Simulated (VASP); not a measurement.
**Co3Sn2S2: the relaxed cell at several levels**

Aim: relax Co3Sn2S2 at several levels and hold each cell against experiment. The levels: LDA, PBEsol, r2SCAN, r2SCAN + rVV10 and SCAN. The start is a cell from a database of measured crystal structures.

Program: VASP 6.6.1. Level of theory: LDA, spin-polarised from a ferromagnetic start; plane waves and PAW (Co, Sn_d, S), in the first sound run; inputs show where later runs differ. Results are calculated unless marked as measured.

The experiments to compare with:

“Unusual exchange couplings and intermediate temperature Weyl state in Co3Sn2S2” (2021, arxiv:2102.07050) reports for Co3Sn2S2, rhombohedral shandite-type, by neutron powder diffraction, Rietveld (polycrystalline, solid-state reaction, 10 K): lattice constant a (a, hexagonal setting) 5.359 ± 0.003 Å; lattice constant c (c, hexagonal setting) 13.115 ± 0.002 Å.

### 1. Set-up

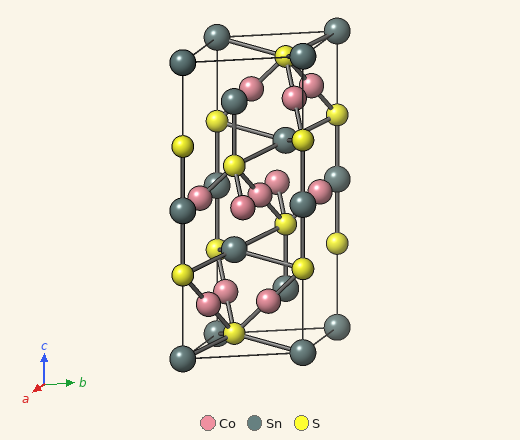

The cell as given, slightly off an axis (cobalt pink, tin teal, sulfur yellow). This picture shows the conventional cell, with its axes. Bonds to atoms that aren't drawn are left out. Some periodic images of atoms are drawn too.

As a file:

```cif
data_structure
_symmetry_space_group_name_H-M 'P 1'
_symmetry_Int_Tables_number 1
_cell_length_a 5.3586
_cell_length_b 5.3586
_cell_length_c 5.3586
_cell_angle_alpha 59.985
_cell_angle_beta 59.985
_cell_angle_gamma 59.985
_cell_volume 108.77
loop_
_atom_site_label
_atom_site_type_symbol
_atom_site_fract_x
_atom_site_fract_y
_atom_site_fract_z
_atom_site_occupancy
Co1 Co 0.00000 0.00000 0.50000 1
Co2 Co 0.50000 0.00000 0.00000 1
Co3 Co 0.00000 0.50000 0.00000 1
Sn4 Sn 0.50000 0.50000 0.50000 1
Sn5 Sn 0.00000 0.00000 0.00000 1
S6 S 0.28300 0.28300 0.28300 1
S7 S 0.71700 0.71700 0.71700 1
```

### 2. Relaxation with LDA

The start need not lie at this functional's minimum. ISIF = 3 frees volume, shape and positions, and EDIFFG sets the threshold on forces and stress at which the search stops. LDA, the lowest rung, knows the local density alone.

INCAR

```
SYSTEM = Co3Sn2S2
PREC = Accurate
ENCUT = 520
EDIFF = 1E-06
NELM = 100
ISMEAR = -1
SIGMA = 0.05
LREAL = .FALSE.
ALGO = Normal
GGA = CA
NBANDS = 49
ISPIN = 2
MAGMOM = 2 2 2 0 0 0 0
LASPH = .TRUE.
LMAXMIX = 4
LORBIT = 11
LWAVE = .FALSE.
LCHARG = .FALSE.
KPAR = 8
IBRION = 2
NSW = 60
ISIF = 3
EDIFFG = -0.01
```

POSCAR

```
Co3Sn2S2
1.0
    2.6786950000      1.5465452793      4.3758000000
   -2.6786950000      1.5465452793      4.3758000000
    0.0000000000     -3.0930905587      4.3758000000
Co Sn S
3 2 2
Direct
    0.0000000000      0.0000000000      0.5000000000
    0.5000000000      0.0000000000      0.0000000000
    0.0000000000      0.5000000000      0.0000000000
    0.5000000000      0.5000000000      0.5000000000
    0.0000000000      0.0000000000      0.0000000000
    0.2830000000      0.2830000000      0.2830000000
    0.7170000000      0.7170000000      0.7170000000
```

KPOINTS

```
Automatic mesh
0
Gamma
5 5 5
0 0 0
```

The projector-augmented-wave data sets are Co, Sn_d and S (PBE family, release 64).

The run is started by

```sh
$ mpirun -np 8 vasp_std
```

Log:

```text
[banner, memory and clock lines left out]
running    8 mpi-ranks, on    1 nodes
 distrk:  each k-point on    1 cores,    8 groups
 distr:  one band on    1 cores,    1 groups

 POSCAR found type information on POSCAR CoSnS
 POSCAR found :  3 types and       7 ions
|                                                                             |
|           W    W    AA    RRRRR   N    N  II  N    N   GGGG   !!!           |
|           W    W   A  A   R    R  NN   N  II  NN   N  G    G  !!!           |
|           W    W  A    A  R    R  N N  N  II  N N  N  G       !!!           |
|           W WW W  AAAAAA  RRRRR   N  N N  II  N  N N  G  GGG   !            |
|           WW  WW  A    A  R   R   N   NN  II  N   NN  G    G                |
|           W    W  A    A  R    R  N    N  II  N    N   GGGG   !!!           |
|                                                                             |
|     For optimal performance we recommend to set                             |
|       NCORE = 2 up to number-of-cores-per-socket                            |
|     NCORE specifies how many cores store one orbital (NPAR=cpu/NCORE).      |
|     This setting can greatly improve the performance of VASP for DFT.       |
|     The default, NCORE=1 might be grossly inefficient on modern             |
|     multi-core architectures or massively parallel machines. Do your        |
|     Unfortunately you need to use the default for GW and RPA                |
|     calculations (for HF NCORE is supported but not extensively tested      |
|     yet).                                                                   |
|                                                                             |

|                                                                             |
|               ----> ADVICE to this user running VASP <----                  |
|                                                                             |
|     You enforced a specific xc type in the INCAR file but a different       |
|     [... a line on the potential file left out ...]
|     I HOPE YOU KNOW WHAT YOU ARE DOING!                                     |
|                                                                             |

 LDA part: xc-table for (Slater(with rela. corr.)+CA(PZ))
 , standard interpolation
 POSCAR, INCAR and KPOINTS ok, starting setup
 FFT: planning ... GRIDC
 FFT: planning ... GRID_SOFT
 FFT: planning ... GRID
 WAVECAR not read
 entering main loop
       N       E                     dE             d eps       ncg     rms          rms(c)
DAV:   1     0.676282529187E+03    0.67628E+03   -0.28702E+04  3900   0.194E+03
DAV:   2     0.666962406409E+02   -0.60959E+03   -0.57445E+03  3724   0.516E+02
DAV:   3    -0.418492945598E+02   -0.10855E+03   -0.10331E+03  3960   0.191E+02
DAV:   4    -0.488007703794E+02   -0.69515E+01   -0.68525E+01  4402   0.505E+01
DAV:   5    -0.490208358908E+02   -0.22007E+00   -0.21985E+00  4656   0.872E+00    0.238E+01
DAV:   6    -0.559581631179E+02   -0.69373E+01   -0.40045E+01  4268   0.753E+01    0.281E+01
DAV:   7    -0.462248368629E+02    0.97333E+01   -0.22268E+01  4392   0.646E+01    0.652E+00
DAV:   8    -0.462034020675E+02    0.21435E-01   -0.22551E+00  4478   0.796E+00    0.285E+00
DAV:   9    -0.461769194934E+02    0.26483E-01   -0.25765E-01  4630   0.470E+00    0.128E+00
DAV:  10    -0.461748775027E+02    0.20420E-02   -0.24768E-02  4662   0.101E+00    0.695E-01
DAV:  11    -0.461732485167E+02    0.16290E-02   -0.38079E-03  4797   0.379E-01    0.268E-01
DAV:  12    -0.461733107134E+02   -0.62197E-04   -0.70465E-04  5046   0.190E-01    0.103E-01
DAV:  13    -0.461733853536E+02   -0.74640E-04   -0.85799E-05  4966   0.843E-02    0.828E-02
DAV:  14    -0.461734450838E+02   -0.59730E-04   -0.47443E-05  4679   0.621E-02    0.509E-02
DAV:  15    -0.461735114145E+02   -0.66331E-04   -0.91667E-05  4653   0.924E-02    0.395E-02
DAV:  16    -0.461735316344E+02   -0.20220E-04   -0.35461E-05  5159   0.434E-02    0.251E-02
DAV:  17    -0.461735455225E+02   -0.13888E-04   -0.22552E-05  3950   0.482E-02    0.127E-02
DAV:  18    -0.461735476527E+02   -0.21303E-05   -0.11151E-05  4490   0.236E-02    0.270E-03
DAV:  19    -0.461735477471E+02   -0.94406E-07   -0.10575E-06  2226   0.644E-03
   1 F= -.46173548E+02 E0= -.46152258E+02  d E =-.461735E+02  mag=     0.6574
 curvature:   0.00 expect dE= 0.000E+00 dE for cont linesearch  0.000E+00
 trial: gam= 0.00000 g(F)=  0.894E-01 g(S)=  0.730E+00 ort = 0.000E+00 (trialstep = 0.100E+01)
 search vector abs. value=  0.819E+00
 bond charge predicted
       N       E                     dE             d eps       ncg     rms          rms(c)
DAV:   1    -0.582637524717E+02   -0.12090E+02   -0.17336E+02  4210   0.129E+02    0.300E+01
DAV:   2    -0.643343030982E+02   -0.60706E+01   -0.77496E+01  4304   0.121E+02    0.323E+01
DAV:   3    -0.465368583382E+02    0.17797E+02   -0.44847E+01  4301   0.999E+01    0.763E+00
DAV:   4    -0.462575152761E+02    0.27934E+00   -0.74163E+00  4492   0.146E+01    0.469E+00
DAV:   5    -0.460926373971E+02    0.16488E+00   -0.41662E-01  5295   0.578E+00    0.277E+00
DAV:   6    -0.460654135402E+02    0.27224E-01   -0.17881E-01  5371   0.213E+00    0.897E-01
DAV:   7    -0.460567822482E+02    0.86313E-02   -0.28841E-02  4082   0.113E+00    0.565E-01
DAV:   8    -0.460551275629E+02    0.16547E-02   -0.82467E-03  5023   0.403E-01    0.281E-01
DAV:   9    -0.460547664137E+02    0.36115E-03   -0.80399E-04  5197   0.192E-01    0.150E-01
DAV:  10    -0.460546769643E+02    0.89449E-04   -0.38253E-04  5056   0.106E-01    0.566E-02
DAV:  11    -0.460546796065E+02   -0.26423E-05   -0.69419E-05  4594   0.652E-02    0.380E-02
DAV:  12    -0.460546797366E+02   -0.13002E-06   -0.74204E-06  4555   0.167E-02
   2 F= -.46054680E+02 E0= -.46035284E+02  d E =0.118868E+00  mag=     0.0060
[...]
3 F= -.46371453E+02 E0= -.46348587E+02  d E =-.197905E+00  mag=     0.0004
[...]
4 F= -.46371524E+02 E0= -.46348719E+02  d E =-.197976E+00  mag=     0.0003
[...]
5 F= -.46373963E+02 E0= -.46351123E+02  d E =-.243965E-02  mag=     0.0002
 trial-energy change:   -0.002440  1 .order   -0.002459   -0.003859   -0.001059
 step:   1.2521(harm=  1.2315)  dis= 0.01033  next Energy=   -46.374175 (dE=-0.265E-02)
 bond charge predicted
       N       E                     dE             d eps       ncg     rms          rms(c)
DAV:   1    -0.463756661380E+02   -0.17022E-02   -0.42017E-02  4758   0.168E+00    0.314E-01
DAV:   2    -0.463769618731E+02   -0.12957E-02   -0.14575E-02  4659   0.147E+00    0.415E-01
DAV:   3    -0.463743409941E+02    0.26209E-02   -0.59774E-03  4308   0.105E+00    0.100E-01
DAV:   4    -0.463741719548E+02    0.16904E-03   -0.68035E-04  4990   0.199E-01    0.341E-02
DAV:   5    -0.463741550671E+02    0.16888E-04   -0.60634E-05  5045   0.701E-02    0.128E-02
DAV:   6    -0.463741542542E+02    0.81284E-06   -0.18931E-05  4440   0.281E-02    0.698E-03
DAV:   7    -0.463741541579E+02    0.96270E-07   -0.10435E-06  2481   0.758E-03
   6 F= -.46374154E+02 E0= -.46351299E+02  d E =-.263042E-02  mag=     0.0001
 curvature:  -0.62 expect dE=-0.204E-05 dE for cont linesearch -0.954E-06
 trial: gam= 0.00000 g(F)=  0.713E-07 g(S)=  0.323E-05 ort =-0.820E-04 (trialstep = 0.965E+00)
 search vector abs. value=  0.330E-05
 reached required accuracy - stopping structural energy minimisation
```

Wall time 2.7 min (8 MPI ranks of AMD EPYC 7R43, shared host); peak memory 2.6 GiB; 21 min of CPU time.

Lines that name or quote the potential files are left out of all logs, and their timing lines are given in words.

Parts of OUTCAR (step 2):

```text
ion  position               nearest neighbor table
   1  0.000  0.000  0.500-   6 2.17   7 2.17   4 2.68   4 2.68   3 2.68   2 2.68   2 2.68   3 2.68
                             5 2.68   5 2.68
   2  0.500  0.000  0.000-   6 2.17   7 2.17   3 2.68   3 2.68   1 2.68   4 2.68   1 2.68   4 2.68
                             5 2.68   5 2.68
   3  0.000  0.500  0.000-   6 2.17   7 2.17   2 2.68   2 2.68   1 2.68   1 2.68   4 2.68   4 2.68
                             5 2.68   5 2.68
   4  0.500  0.500  0.500-   1 2.68   1 2.68   2 2.68   2 2.68   3 2.68   3 2.68   6 2.85   7 2.85

  LATTYP: Found a trigonal (rhomboedric) cell.
 ALAT       =     5.3586224763
 COS(alpha) =     0.5002299723

 Subroutine GETGRP returns: Found 12 space group operations
 (whereof 12 operations were pure point group operations)

The static configuration has the point symmetry D_3d.

 Found     19 irreducible k-points:

   k-points           NKPTS =     19   k-points in BZ     NKDIM =     19   number of bands    NBANDS=     49

   dimension x,y,z NGX =    40 NGY =   40 NGZ =   40
   dimension x,y,z NGXF=    80 NGYF=   80 NGZF=   80

   ENCUT  =  520.0 eV  38.22 Ry    6.18 a.u.   9.96  9.96  9.96*2*pi/ulx,y,z

   NELECT =      67.0000    total number of electrons

 k-points in reciprocal lattice and weights: Automatic mesh
   0.00000000  0.00000000  0.00000000       0.008
   0.20000000  0.00000000  0.00000000       0.048
   0.40000000  0.00000000  0.00000000       0.048
   0.20000000  0.20000000  0.00000000       0.048
   0.40000000  0.20000000  0.00000000       0.096
  -0.40000000  0.20000000 -0.00000000       0.096
  -0.20000000  0.20000000  0.00000000       0.048
   0.40000000  0.40000000  0.00000000       0.048
  -0.40000000  0.40000000  0.00000000       0.048
[...]
0.40000000  0.40000000  0.40000000       0.016
  -0.40000000  0.40000000  0.40000000       0.048

 average (electrostatic) potential at core
       1 -77.5695       2 -77.5695       3 -77.5695       4 -96.3202       5 -96.4162
       6 -82.1851       7 -82.1851

 E-fermi :  10.3872

 spin component 1
 k-point     1 :       0.0000    0.0000    0.0000
  band No.  band energies     occupation
    ...
     30       8.8824      1.00000
     31       9.3971      1.00000
     32       9.4864      1.00000
     33       9.4864      1.00000
     34      10.3142      0.81144
     35      10.5198      0.06583
     36      10.5198      0.06583
     37      10.7158      0.00139
     38      11.2434      0.00000
     39      13.9198      0.00000
    ...

 k-point     2 :       0.2000    0.0000    0.0000
  band No.  band energies     occupation
    ...
     29       8.9901      1.00000
     30       9.1371      1.00000
     31       9.3729      1.00000
     32       9.5320      1.00000
     33       9.5687      1.00000
     34      10.4413      0.25301
     35      10.4994      0.09577
     36      10.6992      0.00195
     37      11.4275      0.00000
     38      11.6078      0.00000
    ...

 k-point     3 :       0.4000    0.0000    0.0000
  band No.  band energies     occupation
    ...
     29       9.1479      1.00000
     30       9.2812      1.00000
     31       9.4204      1.00000
     32       9.4376      1.00000
     33       9.8677      0.99997
     34      10.3976      0.44804
     35      10.7422      0.00082
     36      11.1912      0.00000
     37      11.4539      0.00000
     38      12.7813      0.00000
    ...

 k-point     4 :       0.2000    0.2000    0.0000
  band No.  band energies     occupation
    ...
     30       9.2763      1.00000
     31       9.3754      1.00000
     32       9.5110      1.00000
     33       9.5562      1.00000
     34      10.3066      0.83361
     35      10.8480      0.00010
     36      11.0981      0.00000
     37      11.3591      0.00000
     38      11.8060      0.00000
     39      12.8288      0.00000
    ...

 k-point     5 :       0.4000    0.2000    0.0000
  band No.  band energies     occupation
    ...
     30       9.2892      1.00000
     31       9.3262      1.00000
     32       9.5667      1.00000
     33       9.7399      1.00000
     34      10.2763      0.90184
     35      10.9404      0.00002
     36      11.6102      0.00000
     37      11.9939      0.00000
     38      12.3790      0.00000
     39      12.9654      0.00000
    ...

 k-point     6 :      -0.4000    0.2000   -0.0000
  band No.  band energies     occupation
    ...
     30       9.2134      1.00000
     31       9.4810      1.00000
     32       9.5375      1.00000
     33       9.8199      0.99999
     34      10.2916      0.87116
     35      10.7518      0.00068
     36      11.4475      0.00000
     37      12.3580      0.00000
     38      12.7693      0.00000
     39      13.5331      0.00000
    ...

  Total        0.0152966      0.0152966      0.0003674     -0.0000000     -0.0000000      0.0000000
  in kB        0.2398514      0.2398514      0.0057602     -0.0000000     -0.0000000      0.0000000
  external PRESSURE =       0.1618210 kB  Pullay stress =       0.0000000 kB

  energy-cutoff  :      520.00
  volume of cell :      102.18
      direct lattice vectors                 reciprocal lattice vectors
     2.622334697  1.514005643  4.289393127     0.190669788  0.110083253  0.077711071
    -2.622334697  1.514005643  4.289393127    -0.190669788  0.110083253  0.077711071
    -0.000000000 -3.028011287  4.289393127     0.000000000 -0.220166507  0.077711071

 POSITION                                       TOTAL-FORCE (eV/Angst)
 -----------------------------------------------------------------------------------
     -0.00000     -1.51401      2.14470         0.000000      0.000000      0.000000
      1.31117     -2.27101      6.43409         0.000000      0.000000      0.000000
     -1.31117     -2.27101      6.43409         0.000000      0.000000      0.000000
     -0.00000     -0.00000      6.43409        -0.000000     -0.000000      0.000000
     -0.00000     -3.02801      4.28939         0.000000      0.000000      0.000000
     -0.00000     -0.00000      3.63188         0.000000      0.000000     -0.000859
     -0.00000     -0.00000      9.23630        -0.000000     -0.000000      0.000859
 -----------------------------------------------------------------------------------
    total drift:                               -0.000000      0.000000      0.000000

  FREE ENERGIE OF THE ION-ELECTRON SYSTEM (eV)
  ---------------------------------------------------
  free  energy   TOTEN  =       -46.3741541579 eV

  energy  without entropy=      -46.3284443441  energy(sigma->0) =      -46.35129925

 reached required accuracy - stopping structural energy minimisation

 total charge
# of ion       s       p       d       tot
------------------------------------------
    1        0.427   0.592   7.574   8.592
    2        0.427   0.592   7.574   8.592
    3        0.427   0.592   7.574   8.592
    4        1.169   1.112  10.074  12.355
    5        1.162   1.094  10.065  12.321
    6        1.334   2.342   0.000   3.676
    7        1.334   2.342   0.000   3.676
--------------------------------------------------
tot          6.278   8.666  42.859  57.804

 magnetization (x)
# of ion       s       p       d       tot
------------------------------------------
    1       -0.000  -0.000   0.000   0.000
    2       -0.000  -0.000   0.000   0.000
    3       -0.000  -0.000   0.000   0.000
    4        0.000  -0.000  -0.000  -0.000
    5        0.000  -0.000  -0.000  -0.000
    6       -0.000   0.000   0.000   0.000
    7       -0.000   0.000   0.000   0.000
--------------------------------------------------
tot          0.000  -0.000   0.000   0.000

[... 6 further parts left out ...]
```

The moments of the start collapse, so the state is non-magnetic; other starts or orders were not tried. The k-mesh is coarse for a metal. The PAW data sets were made with PBE, though LDA sets exist; this is a small mismatch. The run keeps the 12 symmetry operations of its start, so it cannot find a distortion of lower symmetry.

Step by step:

```tsv
step	energy less that of the first step (eV)	largest force (eV/Å)	pressure (GPa)	volume (Å³)
1	0.0000	0.9626	-8.73	108.77
2	0.1189	1.9443	13.76	95.97
3	-0.1979	0.1513	-0.46	102.77
4	-0.1980	0.1775	-0.21	102.65
5	-0.2004	0.0501	-0.05	102.31
6	-0.2006	0.0009	0.02	102.18
```

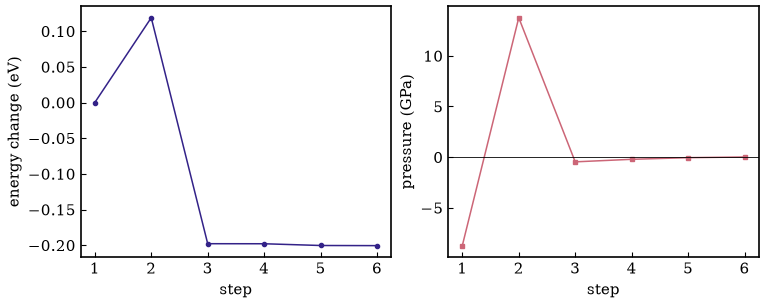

Energy and pressure along the relaxation.

```tsv
conventional cell, symmetrised	before	after	change
a (Å)	5.357	5.245	-2.1 %
b (Å)	5.357	5.245	-2.1 %
c (Å)	13.127	12.868	-2.0 %
volume (Å³/atom)	15.54	14.60	-6.1 %
```

Final coordinates:

```cif
data_structure
_symmetry_space_group_name_H-M 'P 1'
_symmetry_Int_Tables_number 1
_cell_length_a 5.2505
_cell_length_b 5.2505
_cell_length_c 5.2505
_cell_angle_alpha 59.927
_cell_angle_beta 59.927
_cell_angle_gamma 59.927
_cell_volume 102.18
loop_
_atom_site_label
_atom_site_type_symbol
_atom_site_fract_x
_atom_site_fract_y
_atom_site_fract_z
_atom_site_occupancy
Co1 Co 0.00000 0.00000 0.50000 1
Co2 Co 0.50000 0.00000 0.00000 1
Co3 Co 0.00000 0.50000 0.00000 1
Sn4 Sn 0.50000 0.50000 0.50000 1
Sn5 Sn 0.00000 0.00000 0.00000 1
S6 S 0.28224 0.28224 0.28224 1
S7 S 0.71776 0.71776 0.71776 1
```

Numbers from this step:

```
electrons                       : 67
bands                           : 49
irreducible k-points            : 19
symmetry operations             : 12
free energy (TOTEN)             : -46.37 eV
energy at zero smearing         : -46.35 eV
Fermi energy                    : 10.39 eV
pressure                        : 0.01618 GPa
metallic                        : yes
SCF cycles over all ionic steps : 62
```

The spin moment in the PAW sphere vanishes on all atoms.

It ends with a largest force of 0.001 eV/Å and a pressure of 0.02 GPa. The volume lies -6.1 % from that of the database's start, which holds the thermal and zero-point expansion of its experiment. LDA is known to overbind. The conventional cell has a = 5.245 and c = 12.868 Å. The moments are lost on the way, which shrinks a magnet's cell; a magnetic solution may have been missed.

(Continued in part 2 of 3.)

[Lines on the potential files, build, host, timing and source positions are cut from VASP's logs without a mark.]

[Logs are printed without paths, hosts, clocks, repeated set-up lines and the standing remarks that a program may print on its own settings, such as how far it seeks lower states.]

[Hosts, paths, dates, database ids (printed as entryN), source tags and the programs' standing remarks are cut or masked in the printed files.]

[A measured line is paired with the nearest computed mode of its activity, which favours agreement.]

[In band tables of VASP the shares of atoms and orbitals are scaled to a sum of 1 inside the atoms' spheres.]
